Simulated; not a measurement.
**SiNH (triplet): wave-function methods side by side at distance Si1–N2 = 2.333 Å, 6-31G**

How much of the correlation energy of SiNH (triplet) does each wave-function method recover here?

Method: 6-31G, core rule «outside noble gas», up to 6 orbitals frozen; program: unnamed code, Gaussian basis.

Plan: UHF; CCSD(T) on ROHF; CCSD(T) on UHF; BCCD(T) on ROHF; CISD as a restricted active space (open shells left free, so some higher excitations enter); CCSDT(Q) on ROHF; CCSDT(Q) on UHF; CCSDTQ on ROHF; CCSDTQ on UHF; CASSCF and MRCISD+Q, 4 electrons in 4 orbitals; CASSCF and NEVPT2, 4 electrons in 4 orbitals; CASSCF and MRCISD+Q, 10 electrons in 9 orbitals; CASSCF and NEVPT2, 10 electrons in 9 orbitals; Full CI.

7 further runs of the same task are left out: 2 for a known fault of the program, 5 that didn't finish. Runs told in other sessions of the task aren't counted.

### Step 1. What is computed

The geometry derives from a PBE0/def2-TZVP stationary point (not a proven minimum). One bond is set to the value named and the two fragments are kept rigid.

3 atoms, charge 0, spin multiplicity 3.

Atoms are counted from 1 here; the program's logs count them from 0.

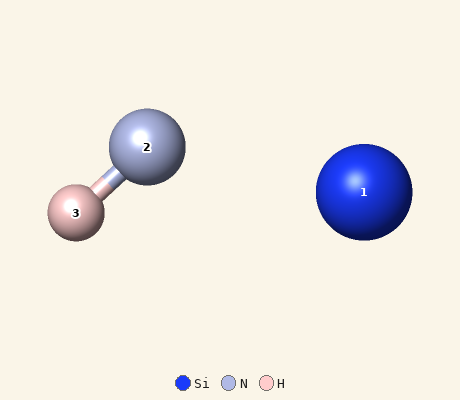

The geometry (silicon blue, nitrogen light blue, hydrogen pink); atoms are numbered from 1 in the order of the file.

In the tables R marks a restricted open-shell determinant and U an unrestricted one; 'pair' is the active space of 4 electrons in 4 orbitals; 'valence' is the active space of 10 electrons in 9 orbitals; energies count from the table's Hartree-Fock row.

### Step 2. UHF

The input, in.yaml:

```yaml
crystal:
  periodic: [false, false, false]
  atoms:
    - {symbol: Si, position_ang: [0.000000, 0.051937, 0.825159]}
    - {symbol: N, position_ang: [0.000000, -0.149303, -1.499145]}
    - {symbol: H, position_ang: [0.000000, 0.627573, -2.159775]}
basis:
  gaussian: {orbitals: 6-31G}
magnetization: {spin_polarized: true, initial_magnetization: 2}
hamiltonian: {xc: hf}
output: {orbitals: {seedname: orbitals}}
```

Started as:

```sh
dft run in.yaml --threads 1 --pin off --events-out ev --progress --plain --max-ram 4096MiB --backend cpu
```

The log of the run:

```text
Functional definition: HF
  name "HF"
  cite "Fock, Z. Phys. 61, 126 (1930) doi:10.1007/BF01340294"
  parent pbe
  exchange = exact_x
  correlation = 0
304 factors; integrals over basis functions are off by at most 2.8e-4 eV
mean field evaluation 1: about -9352.5540 eV, gradient 1.5e1 eV
mean field evaluation 2: about -9352.5876 eV, gradient 1.5e1 eV
mean field evaluation 4: about -9353.9993 eV, gradient 1.4e0 eV
mean field evaluation 8: about -9354.0850 eV, gradient 5.3e-1 eV
mean field evaluation 16: about -9354.1652 eV, gradient 3.3e-2 eV
mean field evaluation 32: about -9354.3217 eV, gradient 7.4e-2 eV
mean field evaluation 64: about -9354.2880 eV, gradient 7.1e-1 eV
mean field evaluation 96: about -9354.2283 eV, gradient 2.1e-1 eV
mean field evaluation 128: about -9350.9548 eV, gradient 1.5e1 eV
mean field evaluation 160: about -9354.3184 eV, gradient 1.4e-1 eV
mean field evaluation 192: about -9352.8538 eV, gradient 9.0e0 eV
mean field evaluation 224: about -9354.2099 eV, gradient 8.8e-2 eV
mean field evaluation 256: about -9353.9519 eV, gradient 4.2e-1 eV
mean field evaluation 288: about -9353.6506 eV, gradient 3.2e0 eV
mean field evaluation 320: about -9353.7740 eV, gradient 3.6e-1 eV
mean field evaluation 352: about -9354.0833 eV, gradient 5.9e-1 eV
mean field evaluation 384: about -9350.5469 eV, gradient 7.6e0 eV
mean field -9354.32312226 eV, -343.7650341552 hartree, gradient 4.4e-6 eV, S^2 2.685280; 6 other end points of the search recorded, 0 dependent functions left out
reference -9354.32312226 eV, -343.7650341552 hartree; 12, 10 occupied and 12, 14 virtual orbitals, 304 factors
Total energy: -9354.32312226 eV, -343.7650341552 hartree
```

It took 0.54 s on 1 thread of AMD EPYC 7R13, shared host.

From the report: ⟨S²⟩ of the determinant 2.685 (pure triplet: 2.00). The determinant of HF (⟨S²⟩ 2.69) is far from a pure spin state, so its energy mixes those of several spin states; that is harmless only where they are near-degenerate.

### Step 3. CCSD(T) on ROHF

Changes to in.yaml since step 2:

```diff
@@ -8,4 +8,3 @@
   gaussian: {orbitals: 6-31G}
-magnetization: {spin_polarized: true, initial_magnetization: 2}
-hamiltonian: {xc: hf}
-output: {orbitals: {seedname: orbitals}}
+magnetization: {spin_polarized: false, initial_magnetization: 2}
+correlation: {method: ccsd_t, electrons: outside_noble_gas}
```

Launched as before.

The log of the run, shortened:

```text
Functional definition: HF
  name "HF"
  cite "Fock, Z. Phys. 61, 126 (1930) doi:10.1007/BF01340294"
  parent pbe
[...]
304 factors; integrals over basis functions are off by at most 2.8e-4 eV
[...]
mean field -9353.97343346 eV, -343.7521833288 hartree, gradient 8.1e-10 eV, S^2 2.000000; 21 other end points of the search recorded, 0 dependent functions left out
[...]
determinant -9353.97343346 eV, -343.7521833288 hartree, with singles and doubles -9357.98444513 eV, -343.8995852888 hartree
determinant -9353.94314616 eV, -343.7510702911 hartree, with singles and doubles -9357.92232540 eV, -343.8973024309 hartree
determinant -9353.39416773 eV, -343.7308957059 hartree, with singles and doubles -9357.53566398 eV, -343.8830928858 hartree
determinant -9353.06250215 eV, -343.7187072204 hartree, with singles and doubles -9357.03793017 eV, -343.8648015055 hartree
[...]
determinant -9353.39416773 eV, -343.7308957059 hartree, with singles and doubles -9357.57600784 eV, -343.8845754953 hartree
determinant -9353.39416773 eV, -343.7308957059 hartree, with singles and doubles -9357.53566410 eV, -343.8830928901 hartree
determinant -9353.39416773 eV, -343.7308957059 hartree, with singles and doubles -9357.57600798 eV, -343.8845755006 hartree
[...]
unrestricted determinant -9354.32312226 eV, -343.7650341552 hartree, S^2 2.6853
6 core orbitals not correlated: weight in the atoms' cores, before any rotation towards them, 1.000 or more for the frozen orbitals, at most 0.000 for the correlated occupied ones
reference -9353.97343346 eV, -343.7521833288 hartree; 6, 4 occupied and 12, 14 virtual orbitals, 304 factors
second order -3.28008652 eV of doubles, -0.02888917 eV of singles
cycle   1  -4.03431092 eV  change    1.6e-7 eV  update   5.4e-6
perturbative correction -0.15042607 eV, -0.0055280560 hartree
Total energy: -9358.15817045 eV, -343.9059695765 hartree
```

It took 3.2 s on 1 thread of AMD EPYC 7R13, shared host.

From the report: correlation -4.1847 eV; T1 0.046; largest double amplitude 0.12.

### Step 4. CCSD(T) on UHF

Changes to in.yaml since step 3:

```diff
@@ -8,3 +8,3 @@
   gaussian: {orbitals: 6-31G}
-magnetization: {spin_polarized: false, initial_magnetization: 2}
+magnetization: {spin_polarized: true, initial_magnetization: 2}
 correlation: {method: ccsd_t, electrons: outside_noble_gas}
```

The command is unchanged.

The log of the run, shortened:

```text
Functional definition: HF
  name "HF"
  cite "Fock, Z. Phys. 61, 126 (1930) doi:10.1007/BF01340294"
  parent pbe
[...]
304 factors; integrals over basis functions are off by at most 2.8e-4 eV
[...]
mean field -9354.32312226 eV, -343.7650341552 hartree, gradient 1.8e-6 eV, S^2 2.685280; 29 other end points of the search recorded, 0 dependent functions left out
determinant -9354.32312226 eV, -343.7650341552 hartree, with singles and doubles -9357.92066031 eV, -343.8972412399 hartree
determinant -9354.21080616 eV, -343.7609066146 hartree, with singles and doubles -9357.58829296 eV, -343.8850269652 hartree
determinant -9354.16530880 eV, -343.7592346176 hartree, with singles and doubles -9357.91543040 eV, -343.8970490442 hartree
determinant -9353.78778924 eV, -343.7453610295 hartree, with singles and doubles -9357.43887642 eV, -343.8795360085 hartree
[...]
determinant -9354.32312226 eV, -343.7650341552 hartree, with singles and doubles -9358.01750821 eV, -343.9008003346 hartree
determinant -9354.21080616 eV, -343.7609066146 hartree, with singles and doubles -9357.75042634 eV, -343.8909852568 hartree
determinant -9354.16530880 eV, -343.7592346176 hartree, with singles and doubles -9357.93744776 eV, -343.8978581674 hartree
determinant -9353.78778924 eV, -343.7453610295 hartree, with singles and doubles -9357.70840912 eV, -343.8894411526 hartree
6 core orbitals not correlated: weight in the atoms' cores, before any rotation towards them, 1.000 or more for the frozen orbitals, at most 0.000 for the correlated occupied ones
reference -9354.32312226 eV, -343.7650341552 hartree; 6, 4 occupied and 12, 14 virtual orbitals, 304 factors
second order -2.50123920 eV of doubles, -0.00000000 eV of singles
cycle   1  -3.69438468 eV  change    1.3e-6 eV  update   2.9e-6
perturbative correction -0.13067099 eV, -0.0048020702 hartree
Total energy: -9358.14817793 eV, -343.9056023583 hartree
```

Wall time 3.2 s (1 thread of AMD EPYC 7R13, shared host).

From the report: ⟨S²⟩ of the determinant 2.685 (pure triplet: 2.00); correlation -3.8251 eV; T1 0.108; largest double amplitude 0.16. The determinant of CCSD(T) (⟨S²⟩ 2.69) is far from a pure spin state, so its energy mixes those of several spin states; high orders of coupled cluster remove much of that, low ones don't.

### Step 5. BCCD(T) on ROHF

Changes to in.yaml since step 4:

```diff
@@ -8,3 +8,3 @@
   gaussian: {orbitals: 6-31G}
-magnetization: {spin_polarized: true, initial_magnetization: 2}
-correlation: {method: ccsd_t, electrons: outside_noble_gas}
+magnetization: {spin_polarized: false, initial_magnetization: 2}
+correlation: {method: bccd_t, electrons: outside_noble_gas}
```

The command is unchanged.

The log of the run, shortened:

```text
Functional definition: HF
  name "HF"
  cite "Fock, Z. Phys. 61, 126 (1930) doi:10.1007/BF01340294"
  parent pbe
[...]
304 factors; integrals over basis functions are off by at most 2.8e-4 eV
[...]
mean field -9353.97343346 eV, -343.7521833288 hartree, gradient 8.1e-10 eV, S^2 2.000000; 21 other end points of the search recorded, 0 dependent functions left out
[...]
determinant -9353.97343346 eV, -343.7521833288 hartree, with singles and doubles -9357.98444513 eV, -343.8995852888 hartree
determinant -9353.94314616 eV, -343.7510702911 hartree, with singles and doubles -9357.92232540 eV, -343.8973024309 hartree
determinant -9353.39416773 eV, -343.7308957059 hartree, with singles and doubles -9357.53566398 eV, -343.8830928858 hartree
determinant -9353.06250215 eV, -343.7187072204 hartree, with singles and doubles -9357.03793017 eV, -343.8648015055 hartree
[...]
determinant -9353.39416773 eV, -343.7308957059 hartree, with singles and doubles -9357.57600784 eV, -343.8845754953 hartree
determinant -9353.39416773 eV, -343.7308957059 hartree, with singles and doubles -9357.53566410 eV, -343.8830928901 hartree
determinant -9353.39416773 eV, -343.7308957059 hartree, with singles and doubles -9357.57600798 eV, -343.8845755006 hartree
[...]
unrestricted determinant -9354.32312226 eV, -343.7650341552 hartree, S^2 2.6853
6 core orbitals not correlated: weight in the atoms' cores, before any rotation towards them, 1.000 or more for the frozen orbitals, at most 0.000 for the correlated occupied ones
reference -9353.97343346 eV, -343.7521833288 hartree; 6, 4 occupied and 12, 14 virtual orbitals, 304 factors
second order -3.28008652 eV of doubles, -0.02888917 eV of singles
cycle   1  -4.00108948 eV  change    3.3e-2 eV  update   3.1e-2
[...]
cycle  19  -4.00721874 eV  change    4.4e-6 eV  update   3.5e-6
perturbative correction -0.17249523 eV, -0.0063390829 hartree
Total energy: -9358.15314744 eV, -343.9057849843 hartree
```

It took 3.2 s on 1 thread of AMD EPYC 7R13, shared host.

From the report: correlation -4.1797 eV; largest double amplitude 0.11.

### Step 6. CISD as a restricted active space (open shells left free, so some higher excitations enter)

Changes to in.yaml since step 5:

```diff
@@ -9,2 +9,2 @@
 magnetization: {spin_polarized: false, initial_magnetization: 2}
-correlation: {method: bccd_t, electrons: outside_noble_gas}
+correlation: {active_space: {ras: {orbitals: [4, 2, 12], electrons: 10, max_holes: 2, max_particles: 2}, fixed_orbitals: true}}
```

Launched as before.

The log of the run, shortened:

```text
Functional definition: HF
  name "HF"
  cite "Fock, Z. Phys. 61, 126 (1930) doi:10.1007/BF01340294"
  parent pbe
[...]
304 factors; integrals over basis functions are off by at most 2.8e-4 eV
[...]
mean field -9353.97343346 eV, -343.7521833288 hartree, gradient 8.1e-10 eV, S^2 2.000000; 17 other end points of the search recorded, 0 dependent functions left out
reference -9353.97343346 eV, -343.7521833288 hartree; 12, 10 occupied and 12, 14 virtual orbitals, 304 factors
state -9357.72800911 eV, -343.8901614391 hartree
Total energy: -9357.72800911 eV, -343.8901614391 hartree
```

It took 0.97 s on 1 thread of AMD EPYC 7R13, shared host.

From the report: 13,252 determinants.

### Step 7. CCSDT(Q) on ROHF

Changes to in.yaml since step 6:

```diff
@@ -9,2 +9,2 @@
 magnetization: {spin_polarized: false, initial_magnetization: 2}
-correlation: {active_space: {ras: {orbitals: [4, 2, 12], electrons: 10, max_holes: 2, max_particles: 2}, fixed_orbitals: true}}
+correlation: {method: ccsdt_q, electrons: outside_noble_gas}
```

Launched as before.

The log of the run, shortened:

```text
Functional definition: HF
  name "HF"
  cite "Fock, Z. Phys. 61, 126 (1930) doi:10.1007/BF01340294"
  parent pbe
[...]
508 factors; integrals over basis functions are off by at most 6.3e-8 eV
[...]
mean field -9353.97351356 eV, -343.7521862725 hartree, gradient 7.1e-11 eV, S^2 2.000000; 21 other end points of the search recorded, 0 dependent functions left out
[...]
determinant -9353.97351356 eV, -343.7521862725 hartree, with singles and doubles -9357.98452699 eV, -343.8995882970 hartree
determinant -9353.94320858 eV, -343.7510725850 hartree, with singles and doubles -9357.92238830 eV, -343.8973047425 hartree
determinant -9353.39422433 eV, -343.7308977860 hartree, with singles and doubles -9357.53570659 eV, -343.8830944517 hartree
determinant -9353.06259915 eV, -343.7187107852 hartree, with singles and doubles -9357.03802692 eV, -343.8648050611 hartree
[...]
determinant -9353.39422433 eV, -343.7308977860 hartree, with singles and doubles -9357.57604919 eV, -343.8845770149 hartree
determinant -9353.39422433 eV, -343.7308977860 hartree, with singles and doubles -9357.53570657 eV, -343.8830944509 hartree
determinant -9353.39422433 eV, -343.7308977860 hartree, with singles and doubles -9357.57604916 eV, -343.8845770139 hartree
unrestricted determinant -9354.32321180 eV, -343.7650374457 hartree, S^2 2.6853
6 core orbitals not correlated: weight in the atoms' cores, before any rotation towards them, 1.000 or more for the frozen orbitals, at most 0.000 for the correlated occupied ones
reference -9353.97351356 eV, -343.7521862725 hartree; 6, 4 occupied and 12, 14 virtual orbitals, 508 factors
second order -3.28013493 eV of doubles, -0.02888898 eV of singles
cycle   1  -3.61705705 eV  change   -3.1e-1 eV  update   1.0e-1
[...]
cycle  44  -4.29420612 eV  change   -1.2e-7 eV  update   1.5e-7
perturbative correction -0.03813009 eV, -0.0014012550 hartree
Total energy: -9358.30584977 eV, -343.9113966917 hartree
```

Run time: 7 s. Hardware: 1 thread of AMD EPYC 7R13, shared host.

From the report: correlation -4.3323 eV; T1 0.065; largest double amplitude 0.37.

### Step 8. CCSDT(Q) on UHF

Changes to in.yaml since step 7:

```diff
@@ -8,3 +8,3 @@
   gaussian: {orbitals: 6-31G}
-magnetization: {spin_polarized: false, initial_magnetization: 2}
+magnetization: {spin_polarized: true, initial_magnetization: 2}
 correlation: {method: ccsdt_q, electrons: outside_noble_gas}
```

The command is unchanged.

The log of the run, shortened:

```text
Functional definition: HF
  name "HF"
  cite "Fock, Z. Phys. 61, 126 (1930) doi:10.1007/BF01340294"
  parent pbe
[...]
508 factors; integrals over basis functions are off by at most 6.3e-8 eV
[...]
mean field -9354.32321180 eV, -343.7650374457 hartree, gradient 1.9e-6 eV, S^2 2.685273; 28 other end points of the search recorded, 0 dependent functions left out
determinant -9354.32321180 eV, -343.7650374457 hartree, with singles and doubles -9357.92074194 eV, -343.8972442398 hartree
determinant -9354.21086347 eV, -343.7609087205 hartree, with singles and doubles -9357.58833450 eV, -343.8850284917 hartree
determinant -9354.16538062 eV, -343.7592372569 hartree, with singles and doubles -9357.91549152 eV, -343.8970512906 hartree
determinant -9353.78784789 eV, -343.7453631848 hartree, with singles and doubles -9357.43891238 eV, -343.8795373301 hartree
[...]
determinant -9354.21086347 eV, -343.7609087205 hartree, with singles and doubles -9357.75046620 eV, -343.8909867218 hartree
determinant -9354.16538062 eV, -343.7592372569 hartree, with singles and doubles -9357.93751128 eV, -343.8978605018 hartree
determinant -9353.78784789 eV, -343.7453631848 hartree, with singles and doubles -9357.70844101 eV, -343.8894423244 hartree
6 core orbitals not correlated: weight in the atoms' cores, before any rotation towards them, 1.000 or more for the frozen orbitals, at most 0.000 for the correlated occupied ones
reference -9354.32321180 eV, -343.7650374457 hartree; 6, 4 occupied and 12, 14 virtual orbitals, 508 factors
second order -2.50128021 eV of doubles, -0.00000000 eV of singles
cycle   1  -2.89514450 eV  change   -3.9e-1 eV  update   9.5e-2
[...]
cycle  45  -3.95495827 eV  change   -2.1e-7 eV  update   1.7e-7
perturbative correction -0.04975205 eV, -0.0018283540 hartree
Total energy: -9358.32792211 eV, -343.9122078352 hartree
```

Run time: 7 s. Hardware: 1 thread of AMD EPYC 7R13, shared host.

From the report: ⟨S²⟩ of the determinant 2.685 (pure triplet: 2.00); correlation -4.0047 eV; T1 0.115; largest double amplitude 0.47. The determinant of CCSDT(Q) (⟨S²⟩ 2.69) is far from a pure spin state, so its energy mixes those of several spin states; high orders of coupled cluster remove much of that, low ones don't.

### Step 9. CCSDTQ on ROHF

Changes to in.yaml since step 8:

```diff
@@ -8,3 +8,3 @@
   gaussian: {orbitals: 6-31G}
-magnetization: {spin_polarized: true, initial_magnetization: 2}
-correlation: {method: ccsdt_q, electrons: outside_noble_gas}
+magnetization: {spin_polarized: false, initial_magnetization: 2}
+correlation: {method: ccsdtq, electrons: outside_noble_gas}
```

Started as:

```sh
dft run in.yaml --threads 2 --pin off --events-out ev --progress --plain --max-ram 24576MiB --backend cuda --devices 0, --max-vram 18GiB
```

The log of the run, shortened:

```text
Functional definition: HF
  name "HF"
  cite "Fock, Z. Phys. 61, 126 (1930) doi:10.1007/BF01340294"
  parent pbe
[...]
508 factors; integrals over basis functions are off by at most 6.3e-8 eV
[...]
mean field -9353.97351356 eV, -343.7521862725 hartree, gradient 1.3e-10 eV, S^2 2.000000; 21 other end points of the search recorded, 0 dependent functions left out
[...]
determinant -9353.97351356 eV, -343.7521862725 hartree, with singles and doubles -9357.98452886 eV, -343.8995883659 hartree
determinant -9353.94320858 eV, -343.7510725850 hartree, with singles and doubles -9357.92239048 eV, -343.8973048227 hartree
determinant -9353.39422433 eV, -343.7308977860 hartree, with singles and doubles -9357.53570849 eV, -343.8830945217 hartree
determinant -9353.06259915 eV, -343.7187107852 hartree, with singles and doubles -9357.03802718 eV, -343.8648050709 hartree
[...]
determinant -9353.39422433 eV, -343.7308977860 hartree, with singles and doubles -9357.57605034 eV, -343.8845770572 hartree
determinant -9353.39422433 eV, -343.7308977860 hartree, with singles and doubles -9357.53570833 eV, -343.8830945155 hartree
determinant -9353.39422433 eV, -343.7308977860 hartree, with singles and doubles -9357.57605030 eV, -343.8845770557 hartree
[...]
unrestricted determinant -9354.32321180 eV, -343.7650374457 hartree, S^2 2.6853
6 core orbitals not correlated: weight in the atoms' cores, before any rotation towards them, 1.000 or more for the frozen orbitals, at most 0.000 for the correlated occupied ones
reference -9353.97351356 eV, -343.7521862725 hartree; 6, 4 occupied and 12, 14 virtual orbitals, 508 factors
second order -3.28013493 eV of doubles, -0.02888898 eV of singles
cycle   1  -3.61705853 eV  change   -3.1e-1 eV  update   1.0e-1
[...]
cycle   9  -4.33201365 eV  change    2.8e-7 eV  update   1.3e-7
Total energy: -9358.30552721 eV, -343.9113848377 hartree
```

Wall time 51 s (1 × H100 (card shared with other runs) with 2 threads of AMD EPYC 7R13, shared host); peak host memory 0.88 GiB.

From the report: correlation -4.3320 eV; T1 0.068; largest double amplitude 0.43.

[end of part 1 of 2]
